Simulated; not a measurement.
## Single-point calculation of Zr2N

- system: Zr2N (P4₂/mnm, 6 atoms in the cell)
- method: DFT r2SCAN, scalar-relativistic, plane waves, PAW, no spin polarisation

The structure derives from a Materials Project entry.

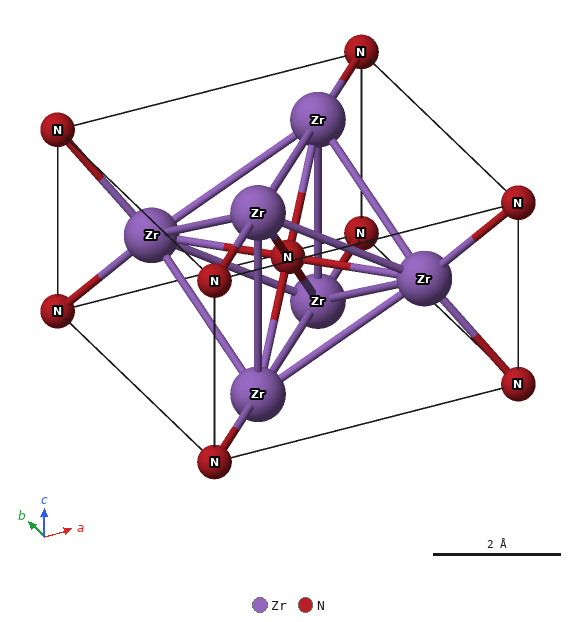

Figure 1. The structure (ball-and-stick view of the cell of the calculation, seen at an oblique angle). An atom can appear more than once, as a periodic image.

## The input
```yaml
crystal:
  lattice:
    - [5.41300273, 0.0, 0.0]
    - [0.0, 5.41300273, 0.0]
    - [0.0, 0.0, 3.30778919]
  atoms:
    - { symbol: Zr, position: [0.29612546, 0.29612546, 0.0] }
    - { symbol: Zr, position: [0.70387454, 0.70387454, 0.0] }
    - { symbol: Zr, position: [0.79612546, 0.20387454, 0.5] }
    - { symbol: Zr, position: [0.20387454, 0.79612546, 0.5] }
    - { symbol: "N", position: [0.0, 0.0, 0.0] }
    - { symbol: "N", position: [0.5, 0.5, 0.5] }
basis:
  ecutwfc: 500
kpoints:
  mp_grid: { grid: [4, 4, 6] }
hamiltonian:
  xc: r2scan
scf:
  occupations: { method: gaussian, width: 0.1 }
output:
  forces: true
  stress: true
  eigenvalues: true
```

Machine: 2 threads of Intel Xeon @ 2.50GHz (Skylake/Cascade Lake), 192 GiB of memory available, shared host.

Launch command:
```bash
dft run input.yaml --threads 2 --pin off --max-ram 5120MiB --backend cpu --events-out ev --progress --plain --runs-dir out
```

## What the program printed
```
Engine: dft, x86_64-unknown-linux-gnu
Pseudopotentials: kind: paw
Pseudopotential: Zr, paw, valence charge 12, recommended cutoff 500 eV (meta_gga), Zr.paw
Pseudopotential: N, paw, valence charge 5, recommended cutoff 500 eV (meta_gga), N.paw
Functional definition: r2SCAN
  parameter k0 = 0.174
  parameter k1 = 0.065
  parameter a1 = 4.9479
  exchange = r2scan_x(k0 = k0, k1 = k1, a1 = a1)
  correlation = r2scan_c
Crystal: 6 atoms, lattice volume = 96.920 Å³
Basis set: ecut = 500 eV, 2457 PW (Γ), exchange–correlation on 160×160×100 points (64 copies of the dense FFT grid, shifted against one another)
Bands: 35, of which v1, the nominal top of the filled ones, is band 29 counted from 1 (28 counted from 0)
Symmetry: 16 space group operations
Space group: P42/mnm (ITA 136), of the structure as read, at distance tolerance 4.6e-5 Å
k-points: 24 of 96
Non-local potential: Zr, projectors of the file, l = 0: 3, l = 1: 2, l = 2: 2, l = 3: 2
Non-local potential: N, projectors of the file, l = 0: 2, l = 1: 2, l = 2: 1
PAW form: soft (Blöchl's): semilocal exchange-correlation on the pseudo side does not see the compensation charge
PAW frozen core: Zr, regenerated for the run's functional (the file was generated under x = pbe(κ = 0.804, μ = 0.2195149727645171), c = pbe(β = 0.06672455060314922))
PAW frozen core: N, regenerated for the run's functional (the file was generated under x = pbe(κ = 0.804, μ = 0.2195149727645171), c = pbe(β = 0.06672455060314922))
PAW one-centre angular grid: Zr, 590 points (default); XC on 160 Gauss nodes
PAW one-centre angular grid: N, 302 points (default); XC on 160 Gauss nodes
Initial density: superposition of atomic densities (neutral atoms: chi_scale 0, normalization atom), corrected by the library's trained network
Initial wavefunctions: pseudopotential atomic-orbital guess
Functional: x = r2scan, c = r2scan; τ floored in thin density (d = 2e-4 eV/Å³)
SCF iter   1: F=—  HF=-17557.902663 eV  |F-HF|=—  |Δ(HF+E_count)|=         —  Δρ=1.55e-2  dr2=3.04e-1  dr2_τ=2.73e-1  ethr=1.77e-3  ⟨swp⟩=5.0  Hψ=3429  notcnv=0  defer=1
preconditioner: auto → Kerker (q_TF=auto, 2.505 Å⁻¹)  [metal: Δε(μ)=0.016 eV  Ē_g=7.271 eV  σ=0.100 eV  W_gap=0.09  n_scr=22 (ndim 8)  ℏωp=19.2 eV  f_vac=0.000  D(μ)=2.69/eV (n_scr^D=18)]
SCF iter   2: F=—  HF=-17558.068437 eV  |F-HF|=—  |Δ(HF+E_count)|=   1.66e-1  Δρ=7.66e-3  dr2=5.45e-2  dr2_τ=5.21e-3  ethr=5.24e-4  ⟨swp⟩=2.1  Hψ=1463  notcnv=0  defer=27
SCF iter   3: F=—  HF=-17558.068123 eV  |F-HF|=—  |Δ(HF+E_count)|=   3.13e-4  Δρ=2.89e-3  dr2=5.77e-3  dr2_τ=3.71e-4  ethr=9.40e-5  ⟨swp⟩=2.1  Hψ=1157  notcnv=0  defer=27
SCF iter   4: F=—  HF=-17558.069444 eV  |F-HF|=—  |Δ(HF+E_count)|=   1.32e-3  Δρ=7.98e-4  dr2=7.28e-4  dr2_τ=4.28e-5  ethr=9.96e-6  ⟨swp⟩=2.4  Hψ=1283  notcnv=0  defer=27
SCF iter   5: F=—  HF=-17558.069518 eV  |F-HF|=—  |Δ(HF+E_count)|=   7.43e-5  Δρ=3.61e-4  dr2=1.94e-4  dr2_τ=1.11e-5  ethr=1.25e-6  ⟨swp⟩=2.0  Hψ=1127  notcnv=0  defer=27
SCF iter   6: F=—  HF=-17558.069479 eV  |F-HF|=—  |Δ(HF+E_count)|=   3.92e-5  Δρ=7.19e-5  dr2=9.74e-6  dr2_τ=5.64e-8  ethr=3.34e-7  ⟨swp⟩=2.0  Hψ=1045  notcnv=0  defer=27
SCF iter   7: F=—  HF=-17558.069478 eV  |F-HF|=—  |Δ(HF+E_count)|=   2.16e-7  Δρ=1.96e-5  dr2=6.16e-7  dr2_τ=1.55e-8  ethr=1.68e-8  ⟨swp⟩=2.0  Hψ=1173  notcnv=0  defer=27
SCF iter   8: F=-17558.069478 eV  HF=-17558.069478 eV  |F-HF|=1.27e-9  |Δ(HF+E_count)|=   6.28e-8  Δρ=1.59e-6  dr2=2.13e-9  dr2_τ=2.27e-10  ethr=1.72e-10  ⟨swp⟩=10.5  Hψ=3419  notcnv=0
SCF 1 converged in 8 iterations: F = -17558.069478 eV  dr2 = 2.13e-9
  greatest PAW one-centre occupation: 0.990 electrons in one spin orbital (limit 2), on the Zr atom at site 3 (counted from 0), in its partial waves of l = 1
```

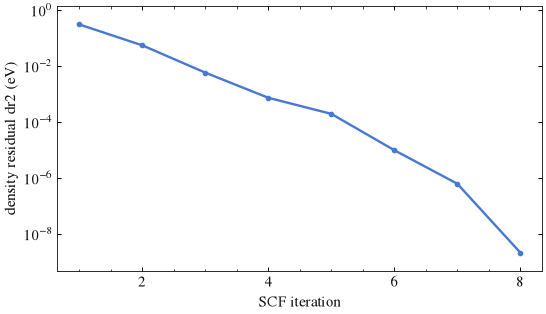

Figure 2. Convergence of the self-consistent field: density residual dr2 against the SCF iteration. The residual falls at every step.

```
SCF converged after 8 iterations
Free energy (F): -17558.069478 eV
Harris-Foulkes:  -17558.069478 eV  (|F-HF|=1.27e-9)
Internal energy: -17558.055298 eV  (E = F + TS)
E sigma→0 (E₀):  -17558.062388 eV
Entropy (-TS):   -0.014181 eV (-2.363 meV/atom)
Fermi energy:    14.935720 eV
--- Per-component energies (eV) ---
  E_band       = -333.007987
  E_kinetic    = 1597.185827
  E_local      = -2735.871682  (includes V_loc(G=0)·N_el)
  E_nonlocal   = 403.121980
  E_hartree    = 860.661926
  E_xc         = -745.665799
  E_vxc        = -1017.867409  (∫ρ·V_xc dr)
  E_paw        = -12139.676556  (= ΣΔE_a)
  E_vpaw       = -360.167208  (= ΣTr[D̂ρ^β])
  E_aug_tail   = 0.000070  (compensation charges beyond the density's cutoff)
  E_vtau       = 59.265814  (kinetic-family band-sum trace: ∫τ·v_τ [+ j·A + Jᵃ·Aᵃ] dr)
  E_ewald      = -4797.092968
  E_core_change = -0.718096  (= ΣΔE_core)
  E_smearing   = -0.014181  (= −TS)
  E_closure    = -0.000000  (closes the sum)
  Σ components = -17558.069478   (vs F -17558.069478, Δ=0.00e0)
--- Forces (eV/Å), atoms counted from 1 ---
  atom   1  Zr    -0.01732808    -0.01732808     0.00000000
  atom   2  Zr     0.01732808     0.01732808     0.00000000
  atom   3  Zr    -0.01732808     0.01732808     0.00000000
  atom   4  Zr     0.01732808    -0.01732808     0.00000000
  atom   5  N      0.00000000     0.00000000     0.00000000
  atom   6  N      0.00000000    -0.00000000     0.00000000
  max |Σ_I F_I| component: 1.39e-17 eV/Å
--- Stress (GPa, compression-positive) ---
       -0.029130       0.000000       0.000000
        0.000000      -0.029130       0.000000
        0.000000       0.000000      -0.693193
  P = ⅓ Tr σ = -0.2505 GPa (-2.505 kbar)
--- Band table (eV; the first three rows and the last of 24) ---
  k-point 0: bands = ["-35.4800", "-35.3343", "-35.3343", "-35.2734", "-13.7032", "-13.1140", "-13.0120", "-13.0120", "-12.7641", "-12.5753", "-12.4930", "-12.4930", "-12.3621", "-12.3593", "-12.3593", "-12.3340", "-1.3494", "0.1970", "8.8857", "8.8857", "9.5886", "10.6547", "10.6547", "10.9059", "11.4765", "12.9637", "15.1060", "15.7618", "15.8689", "16.0376", "16.0376", "16.4888", "16.5709", "16.5709", "17.4970"]
  k-point 1: bands = ["-35.4569", "-35.3251", "-35.3251", "-35.2777", "-13.6228", "-13.0532", "-12.9579", "-12.9579", "-12.8535", "-12.6346", "-12.6132", "-12.6132", "-12.5204", "-12.3863", "-12.3863", "-12.3764", "-1.1873", "0.1335", "9.2654", "9.2797", "9.2797", "10.6681", "10.6681", "11.1587", "11.4870", "13.3482", "14.7282", "14.7297", "14.7297", "15.0725", "16.3238", "17.0727", "17.6468", "17.6468", "17.7391"]
  k-point 2: bands = ["-35.4003", "-35.3067", "-35.3067", "-35.2964", "-13.4283", "-12.9829", "-12.9271", "-12.8926", "-12.8631", "-12.8631", "-12.7941", "-12.7941", "-12.7242", "-12.5004", "-12.4797", "-12.4797", "-0.8295", "-0.0888", "9.1531", "9.9843", "9.9843", "10.4307", "10.6440", "10.6440", "12.5859", "13.9041", "13.9041", "13.9911", "14.0942", "14.2195", "17.1160", "17.3019", "17.3019", "18.1585", "18.4782"]
  k-point 23: bands = ["-35.3344", "-35.3344", "-35.3016", "-35.3016", "-13.4998", "-13.4998", "-13.2081", "-13.2081", "-12.6201", "-12.6201", "-12.6060", "-12.6060", "-12.5983", "-12.5983", "-12.4578", "-12.4578", "-0.5178", "-0.5178", "9.8130", "9.8130", "9.9966", "9.9966", "10.2867", "10.2867", "13.3532", "13.3532", "14.1943", "14.1943", "14.6158", "14.6158", "16.1814", "16.1814", "17.6816", "17.6816", "19.0493"]
```

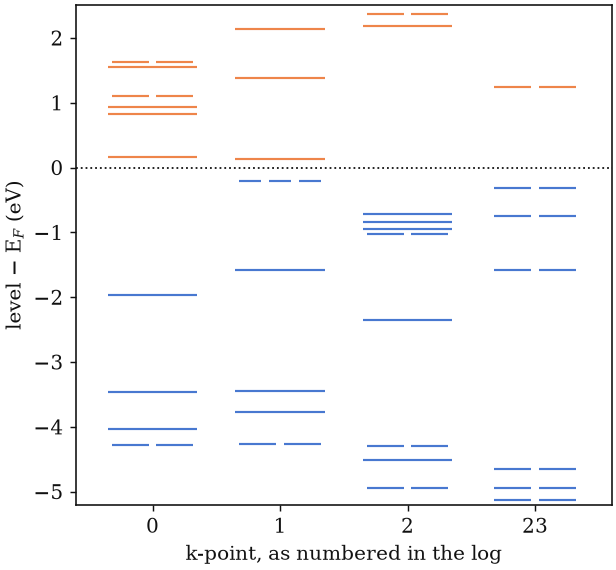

Figure 3. Kohn–Sham levels near the Fermi level (dotted) at the few k-points that the log prints; levels within 0.02 eV of each other stand side by side. The system is metallic on the full mesh.

## Summary

```json
{"quantity": "outcome", "value": "converged"}
{"quantity": "space group (tolerance 0.01 Å)", "value": "P4₂/mnm (136)"}
{"quantity": "electrons treated", "value": "58"}
{"quantity": "free energy", "value": "−17558.0695 eV"}
{"quantity": "Fermi energy", "value": "14.936 eV"}
{"quantity": "gap on the k-point mesh", "value": "none (metallic)"}
{"quantity": "pressure", "value": "−0.25 GPa"}
{"quantity": "largest force (length of the vector)", "value": "0.025 eV/Å"}
{"quantity": "wall time", "value": "7.9 s (CPU time 15 s)"}
{"quantity": "peak memory", "value": "0.63 GiB"}
```
